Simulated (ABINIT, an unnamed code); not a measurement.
# RbCl (Pm-3m): the gap against temperature, part 2 of 4

How much does zero-point motion change the gap of RbCl (Pm-3m)?

ABINIT 10.8.3; DFT LDA, scalar-relativistic, plane waves, PseudoDojo norm-conserving pseudopotentials.

So far, gap on the k-mesh (eV): step 4 (the gap at rest) 5.10. The relaxed cell has a = 3.785 Å (conventional setting).

**7. Interpolated phonon bands**

anaddb transforms the dynamical matrices to force constants, with the dipole-dipole part treated apart, and back along the path; points of the mesh come back as solved, but for the sum rule and, in polar crystals, the LO-TO term at Γ; the rest is interpolation.

The input, anaddb.abi:

```
ddb_filepath "all_DDB"
output_file "anaddb.abo"
outdata_prefix "anaddb"
ifcflag 1
ngqpt 2 2 2
nqshft 1
q1shft 0.0 0.0 0.0
asr 1
chneut 1
dipdip 1
dipquad 0
quadquad 0
enunit 0
eivec 0
nph1l 62
qph1l 
    0.0 5.0d-06 0.0 1.0
    0.0 0.05 0.0 1.0
    0.0 0.1 0.0 1.0
    0.0 0.15 0.0 1.0
    0.0 0.2 0.0 1.0
    0.0 0.25 0.0 1.0
    0.0 0.3 0.0 1.0
    0.0 0.35 0.0 1.0
    0.0 0.4 0.0 1.0
    0.0 0.45 0.0 1.0
    0.0 0.5 0.0 1.0
    0.05 0.5 0.0 1.0
    0.1 0.5 0.0 1.0
    0.15 0.5 0.0 1.0
    0.2 0.5 0.0 1.0
    0.25 0.5 0.0 1.0
    0.3 0.5 0.0 1.0
    0.35 0.5 0.0 1.0
    0.4 0.5 0.0 1.0
    0.45 0.5 0.0 1.0
    0.5 0.5 0.0 1.0
    0.45 0.45 0.0 1.0
    0.4 0.4 0.0 1.0
    0.35 0.35 0.0 1.0
    0.3 0.3 0.0 1.0
    0.25 0.25 0.0 1.0
    0.2 0.2 0.0 1.0
    0.15 0.15 0.0 1.0
    0.1 0.1 0.0 1.0
    0.05 0.05 0.0 1.0
    5.0d-06 5.0d-06 5.0d-06 1.0
    0.05 0.05 0.05 1.0
    0.1 0.1 0.1 1.0
    0.15 0.15 0.15 1.0
    0.2 0.2 0.2 1.0
    0.25 0.25 0.25 1.0
    0.3 0.3 0.3 1.0
    0.35 0.35 0.35 1.0
    0.4 0.4 0.4 1.0
    0.45 0.45 0.45 1.0
    0.5 0.5 0.5 1.0
    0.45 0.5 0.45 1.0
    0.4 0.5 0.4 1.0
    0.35 0.5 0.35 1.0
    0.3 0.5 0.3 1.0
    0.25 0.5 0.25 1.0
    0.2 0.5 0.2 1.0
    0.15 0.5 0.15 1.0
    0.1 0.5 0.1 1.0
    0.05 0.5 0.05 1.0
    0.0 0.5 0.0 1.0
    0.5 0.5 0.5 1.0
    0.5 0.5 0.45 1.0
    0.5 0.5 0.4 1.0
    0.5 0.5 0.35 1.0
    0.5 0.5 0.3 1.0
    0.5 0.5 0.25 1.0
    0.5 0.5 0.2 1.0
    0.5 0.5 0.15 1.0
    0.5 0.5 0.1 1.0
    0.5 0.5 0.05 1.0
    0.5 0.5 0.0 1.0
```

The input, mrgddb.in:

```
all_DDB
merged
4
dfpt_gammao_DS2_DDB
dfpt_qo_DS1_DDB
dfpt_qo_DS2_DDB
dfpt_qo_DS3_DDB
```

Started as:

```
> mrgddb < mrgddb.in > mrgddb.log
> OMP_NUM_THREADS=1 anaddb anaddb.abi > anaddb.log
```

anaddb.abo, the main output file:

```text
[banners, grids, parts of the stress and lines that vanish by symmetry left out]
-outvars_anaddb: echo values of input variables ----------------------

 Flags :
[...]
Dielectric Tensor and Effective Charges
[...]
Effective charge tensors after
[...]
Phonon wavevector (reduced coordinates) :  0.00000  0.00001  0.00000
 Phonon energies in Hartree :
[...]
Phonon frequencies in cm-1    :
-  0.000000E+00  0.000000E+00  0.000000E+00  1.200868E+02  1.200868E+02
-  1.828199E+02
[...]
Phonon wavevector (reduced coordinates) :  0.00000  0.05000  0.00000
 Phonon energies in Hartree :
[...]
Phonon frequencies in cm-1    :
-  8.245107E+00  8.245107E+00  1.599246E+01  1.198212E+02  1.198212E+02
-  1.826194E+02
[...]
Phonon wavevector (reduced coordinates) :  0.00000  0.10000  0.00000
 Phonon energies in Hartree :
[...]
Phonon frequencies in cm-1    :
-  1.639581E+01  1.639581E+01  3.173245E+01  1.190324E+02  1.190324E+02
-  1.820113E+02
[...]
Phonon wavevector (reduced coordinates) :  0.00000  0.15000  0.00000
 Phonon energies in Hartree :
[...]
Phonon frequencies in cm-1    :
-  2.435266E+01  2.435266E+01  4.696758E+01  1.177453E+02  1.177453E+02
-  1.809794E+02
[...]
Phonon wavevector (reduced coordinates) :  0.00000  0.20000  0.00000
 Phonon energies in Hartree :
[...]
Phonon frequencies in cm-1    :
-  3.200472E+01  3.200472E+01  6.144313E+01  1.160063E+02  1.160063E+02
-  1.795065E+02
[...]
Phonon wavevector (reduced coordinates) :  0.00000  0.25000  0.00000
 Phonon energies in Hartree :
[...]
Phonon frequencies in cm-1    :
-  3.921989E+01  3.921989E+01  7.489405E+01  1.138918E+02  1.138918E+02
-  1.775925E+02
  Phonon wavevector (reduced coordinates) :  0.00000  0.30000  0.00000
 Phonon energies in Hartree :
[...]
Phonon frequencies in cm-1    :
-  4.582939E+01  4.582939E+01  8.702601E+01  1.115226E+02  1.115226E+02
-  1.752840E+02
  Phonon wavevector (reduced coordinates) :  0.00000  0.35000  0.00000
 Phonon energies in Hartree :
[...]
Phonon frequencies in cm-1    :
-  5.160398E+01  5.160398E+01  9.747826E+01  1.090883E+02  1.090883E+02
-  1.727213E+02
  Phonon wavevector (reduced coordinates) :  0.00000  0.40000  0.00000
 Phonon energies in Hartree :
[...]
Phonon frequencies in cm-1    :
-  5.622523E+01  5.622523E+01  1.057647E+02  1.068759E+02  1.068759E+02
-  1.702082E+02
  Phonon wavevector (reduced coordinates) :  0.00000  0.45000  0.00000
 Phonon energies in Hartree :
[...]
Phonon frequencies in cm-1    :
-  5.928112E+01  5.928112E+01  1.052746E+02  1.052746E+02  1.112288E+02
-  1.682646E+02
  Phonon wavevector (reduced coordinates) :  0.00000  0.50000  0.00000
 Phonon energies in Hartree :
[...]
Phonon frequencies in cm-1    :
-  6.036116E+01  6.036116E+01  1.046810E+02  1.046810E+02  1.131625E+02
-  1.675138E+02
  Phonon wavevector (reduced coordinates) :  0.05000  0.50000  0.00000
 Phonon energies in Hartree :
[...]
Phonon frequencies in cm-1    :
-  6.024295E+01  6.130182E+01  1.044657E+02  1.051515E+02  1.133048E+02
-  1.668673E+02
  Phonon wavevector (reduced coordinates) :  0.10000  0.50000  0.00000
 Phonon energies in Hartree :
[...]
Phonon frequencies in cm-1    :
-  5.989864E+01  6.386827E+01  1.038385E+02  1.051887E+02  1.149081E+02
-  1.650287E+02
  Phonon wavevector (reduced coordinates) :  0.15000  0.50000  0.00000
 Phonon energies in Hartree :
[...]
Phonon frequencies in cm-1    :
-  5.935851E+01  6.741827E+01  1.028543E+02  1.031051E+02  1.191710E+02
-  1.622851E+02
[...]
-  8.533547E+01  8.563102E+01  8.587134E+01  1.429250E+02  1.438143E+02
-  1.444686E+02
  Phonon wavevector (reduced coordinates) :  0.40000  0.50000  0.40000
 Phonon energies in Hartree :
[...]
Phonon frequencies in cm-1    :
-  8.274470E+01  8.366154E+01  8.490452E+01  1.392657E+02  1.425699E+02
-  1.451966E+02
  Phonon wavevector (reduced coordinates) :  0.35000  0.50000  0.35000
 Phonon energies in Hartree :
[...]
Phonon frequencies in cm-1    :
-  7.936967E+01  8.062580E+01  8.432874E+01  1.337710E+02  1.403317E+02
-  1.463328E+02
  Phonon wavevector (reduced coordinates) :  0.30000  0.50000  0.30000
 Phonon energies in Hartree :
[...]
Phonon frequencies in cm-1    :
-  7.605143E+01  7.686060E+01  8.517730E+01  1.272444E+02  1.369738E+02
-  1.479797E+02
  Phonon wavevector (reduced coordinates) :  0.25000  0.50000  0.25000
 Phonon energies in Hartree :
[...]
Phonon frequencies in cm-1    :
-  7.277440E+01  7.315233E+01  8.803582E+01  1.206046E+02  1.324810E+02
-  1.504259E+02
  Phonon wavevector (reduced coordinates) :  0.20000  0.50000  0.20000
 Phonon energies in Hartree :
[...]
Phonon frequencies in cm-1    :
-  6.879331E+01  7.040937E+01  9.266421E+01  1.146911E+02  1.270446E+02
-  1.539279E+02
  Phonon wavevector (reduced coordinates) :  0.15000  0.50000  0.15000
 Phonon energies in Hartree :
[...]
Phonon frequencies in cm-1    :
[...]
Phonon wavevector (reduced coordinates) :  0.50000  0.50000  0.05000
 Phonon energies in Hartree :
[...]
Phonon frequencies in cm-1    :
-  5.631842E+01  7.912470E+01  7.912470E+01  9.701768E+01  1.485332E+02
-  1.485332E+02
  Phonon wavevector (reduced coordinates) :  0.50000  0.50000  0.00000
 Phonon energies in Hartree :
[...]
Phonon frequencies in cm-1    :
-  5.533263E+01  7.899812E+01  7.899812E+01  9.550002E+01  1.486228E+02
-  1.486228E+02
-
```

Numbers from this step:

```yaml
lowest_frequency_on_the_path: 0 cm⁻¹
```

Anaddb, dipole-dipole term. The phonon branches at the labelled points (cm⁻¹):

| point | branch 1 | branch 2 | branch 3 | branch 4 | branch 5 | branch 6 |
| --- | --- | --- | --- | --- | --- | --- |
| Γ | 0 | 0 | 0 | 120 | 120 | 183 |
| X | 60 | 60 | 105 | 105 | 113 | 168 |
| M | 55 | 79 | 79 | 96 | 149 | 149 |
| Γ | 0 | 0 | 0 | 120 | 120 | 183 |
| R | 86 | 86 | 86 | 144 | 144 | 144 |
| X | 60 | 60 | 105 | 105 | 113 | 168 |
| jump to R | 86 | 86 | 86 | 144 | 144 | 144 |
| M | 55 | 79 | 79 | 96 | 149 | 149 |

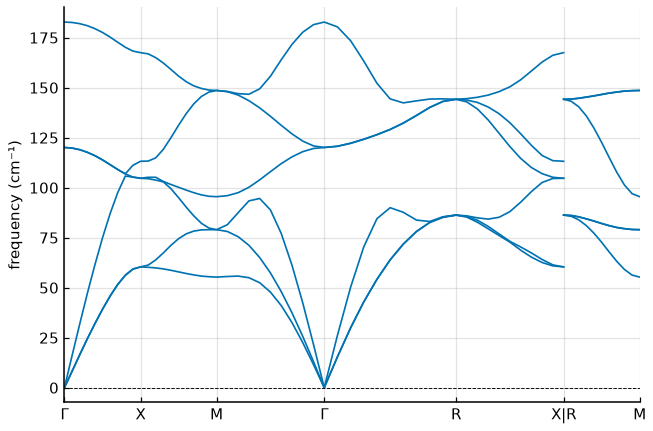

Phonon branches along the path.

All branches are real along the path.

**8. Sums over the zone**

Sums over the zone need many more wavevectors than were solved, so the interpolation is sampled on a dense mesh.

The input, anaddb.abi:

```
ddb_filepath "all_DDB"
output_file "anaddb.abo"
outdata_prefix "anaddb"
ifcflag 1
ngqpt 2 2 2
nqshft 1
q1shft 0.0 0.0 0.0
asr 1
chneut 1
dipdip 1
dipquad 0
quadquad 0
prtdos 2
ng2qpt 12 12 12
dosdeltae 4.5563e-06
ntemper 11
temperinc 100.0
tempermin 0.0
```

Started as:

```
> OMP_NUM_THREADS=1 anaddb anaddb.abi > anaddb.log
```

anaddb.abo, the main output file:

```text
-outvars_anaddb: echo values of input variables ----------------------

 Flags :
     ifcflag         1
 Miscellaneous information :
         asr         1
 Interatomic Force Constants Inputs :
      dipdip         1
     dipquad         0
    quadquad         0
      ifcana         0
      ifcout         0
 Description of grid 1 :
        brav         1
       ngqpt         2         2         2
      nqshft         1
      q1shft
                     0.00000000E+00  0.00000000E+00  0.00000000E+00
 Phonon DOS information :
   dosdeltae  4.55630000E-06
    dossmear  4.55633525E-06
 Description of grid 2 (Fourier interp. or BZ sampling):
      ng2qpt        12        12        12
      ngrids         4
      q2shft         0.00000000E+00  0.00000000E+00  0.00000000E+00

================================================================================

 read the DDB information and perform some checks

  ==== Info on the Cryst% object ====
 Real(R)+Recip(G) space primitive vectors, cartesian coordinates (Bohr,Bohr^-1):
 R(1)=  7.1534325  0.0000000  0.0000000  G(1)=  0.1397930  0.0000000  0.0000000
 R(2)=  0.0000000  7.1534325  0.0000000  G(2)=  0.0000000  0.1397930  0.0000000
 R(3)=  0.0000000  0.0000000  7.1534325  G(3)=  0.0000000  0.0000000  0.1397930
 Unit cell volume ucvol=  3.6605256E+02 bohr^3
 Angles (23,13,12)=  9.00000000E+01  9.00000000E+01  9.00000000E+01 degrees
 Time-reversal symmetry is present
 Reduced atomic positions [iatom, xred, symbol]:
    1)    0.0000000  0.0000000  0.0000000  Rb
    2)    0.5000000  0.5000000  0.5000000  Cl

 DDB file with 4 blocks has been read.

================================================================================

 Dielectric Tensor and Effective Charges

 anaddb : Zero the imaginary part of the Dynamical Matrix at Gamma,
   and impose the ASR on the effective charges

 The violation of the charge neutrality conditions
 by the effective charges is as follows :
    atom        electric field
 displacement     direction
       1               1       -0.001472        0.000000
       1               2        0.000000        0.000000
       1               3        0.000000        0.000000
       2               1        0.000000        0.000000
       2               2       -0.001472        0.000000
       2               3        0.000000        0.000000
       3               1        0.000000        0.000000
       3               2        0.000000        0.000000
       3               3       -0.001472        0.000000

 Effective charge tensors after
 imposition of the charge neutrality (if requested by user),
 and eventual restriction to some part :
   atom    displacement
         1         1    1.235174E+00    0.000000E+00    0.000000E+00
         1         2    0.000000E+00    1.235174E+00    0.000000E+00
         1         3    0.000000E+00    0.000000E+00    1.235174E+00
         2         1   -1.235174E+00    0.000000E+00    0.000000E+00
         2         2    0.000000E+00   -1.235174E+00    0.000000E+00
         2         3    0.000000E+00    0.000000E+00   -1.235174E+00
 Now, the imaginary part of the dynamical matrix is zeroed

================================================================================

 Calculation of the interatomic forces

       Homogeneous q point set in the B.Z.
 Grid q points  :        8
  1)   0.00000000E+00  0.00000000E+00  0.00000000E+00
  2)   5.00000000E-01  0.00000000E+00  0.00000000E+00
  3)   0.00000000E+00  5.00000000E-01  0.00000000E+00
  4)   5.00000000E-01  5.00000000E-01  0.00000000E+00
  5)   0.00000000E+00  0.00000000E+00  5.00000000E-01
  6)   5.00000000E-01  0.00000000E+00  5.00000000E-01
  7)   0.00000000E+00  5.00000000E-01  5.00000000E-01
  8)   5.00000000E-01  5.00000000E-01  5.00000000E-01

 The interatomic forces have been obtained

================================================================================

 Calculation of phonon density of states

 Average speed of sound partial sums:     0.1090385312E-02 (at units)
-                                   =           2.3854 [km/s]

 Debye frequency from partial sums:     0.5941313939E-03 (Ha)
-                                 =     0.3909196779E+01 (THz)
-Debye temperature from partial sums:     0.1876118557E+03 (K)

 Average speed of sound:     0.1047599453E-02 (at units)
-                      =           2.2918 [km/s]

 Debye frequency from DOS:     0.5708181469E-03 (Ha)
-                        =     0.3755802983E+01 (THz)
-Debye temperature from DOS:     0.1802501145E+03 (K)

-
```

Read from the output:

```
share of modes beyond 3i cm⁻¹ on the dense interpolated mesh : 0
zero-point energy per atom                                   : 18.96 meV
heat capacity at 300 K                                       : 24.39 J/(mol atoms K)
vibrational entropy at 300 K                                 : 44.86 J/(mol atoms K)
```

The phonon density of states has structure finer than the step of the table below, so its rows give means over 10 cm⁻¹, whole bins alone (the curve runs from -30 to 198 cm⁻¹). Peaks (cm⁻¹: height): 58.0: 0.0904, 79.0: 0.0733, 84.0: 0.120, 106.0: 0.0552, 148.0: 0.0914.

Tetrahedra. Phonon density of states against wavenumber; means over each step:

| wavenumber (cm⁻¹) | phonon density of states (1/cm⁻¹/cell) |
| --- | --- |
| -10 | 0 |
| 0 | 1.3e-5 |
| 10 | 3.5e-4 |
| 20 | 0.00208 |
| 30 | 0.00569 |
| 40 | 0.0122 |
| 50 | 0.0274 |
| 60 | 0.0692 |
| 70 | 0.0548 |
| 80 | 0.0612 |
| 90 | 0.0519 |
| 100 | 0.0352 |
| 110 | 0.0492 |
| 120 | 0.0485 |
| 130 | 0.0407 |
| 140 | 0.0429 |
| 150 | 0.0608 |
| 160 | 0.0244 |
| 170 | 0.0133 |
| 180 | 0.00289 |
| 190 | 0 |

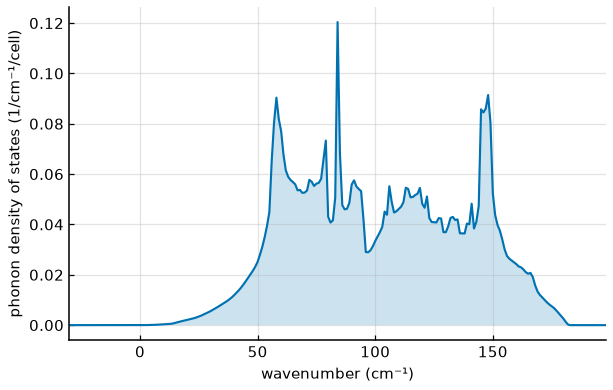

Phonon density of states, plotted against wavenumber.

Harmonic thermodynamic functions per atom, summed over the density of states scaled to three modes an atom; melting is ignored. Thermodynamic functions:

| T (K) | F_vib (meV/atom) | S (J/mol-atom/K) | C_V (J/mol-atom/K) |
| --- | --- | --- | --- |
| 0 | 18.96 | 0 | 0 |
| 50 | 17.72 | 7.523 | 13.14 |
| 100 | 10.59 | 19.5 | 20.65 |
| 200 | -18.45 | 35.08 | 23.74 |
| 300 | -60.19 | 44.86 | 24.39 |
| 400 | -110.5 | 51.91 | 24.63 |
| 500 | -167.3 | 57.42 | 24.74 |
| 600 | -229.2 | 61.94 | 24.8 |
| 700 | -295.4 | 65.77 | 24.84 |
| 800 | -365.4 | 69.08 | 24.86 |
| 900 | -438.5 | 72.02 | 24.88 |
| 1000 | -514.5 | 74.64 | 24.89 |

At 300 K the heat capacity has reached 98 % of the Dulong-Petit value.

(Part 2 of 4 ends here.)

[Host names and launcher messages were left out of these logs when they were recorded.]

[Logs are printed without paths, hosts, clocks, repeated set-up lines and the standing remarks that a program may print on its own settings, such as how far it seeks lower states.]

[Hosts, paths, dates, database ids (printed as entryN), source tags and the programs' standing remarks are cut or masked in the printed files.]
